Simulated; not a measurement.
# Neighbours in HgTe, shell by shell

Coloradoite (HgTe), cubic, space group F4̄3m (No. 216); a = 6.435 Å. The picture shows the structure after relaxing cell and atoms with LDA.

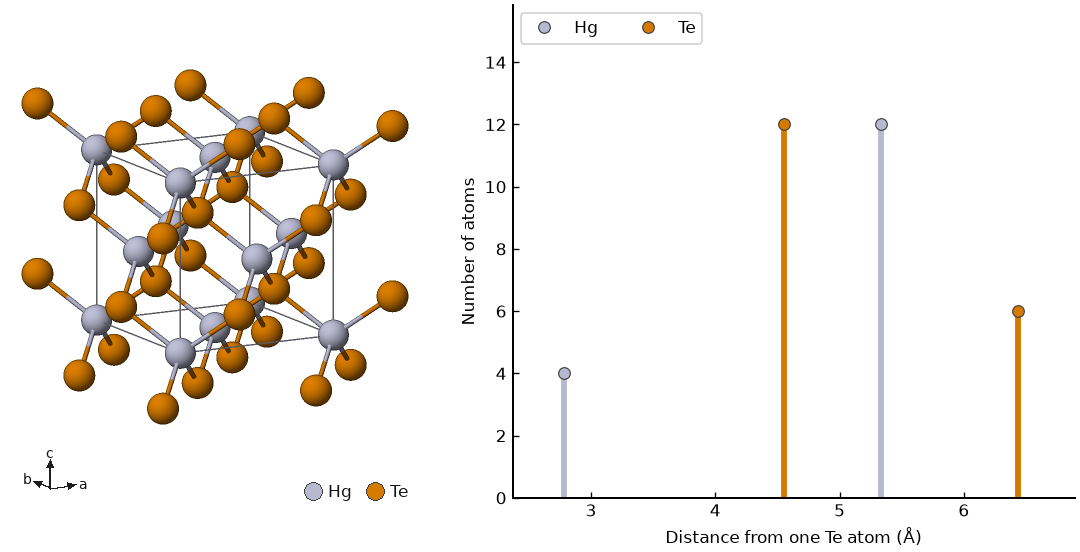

Counting outward from one Te, the atoms come in shells: 4 Hg at 2.79 Å, 12 Te at 4.55 Å, 12 Hg at 5.34 Å and 6 Te at 6.43 Å. These are the distances at which a pair distribution function of the crystal peaks. The nearest other Te atoms lie 4.55 Å away, 1.63 times as far as the first shell.

```
distance (Å)  element  atoms
       2.786       Hg      4
       4.550       Te     12
       5.335       Hg     12
       6.435       Te      6
```
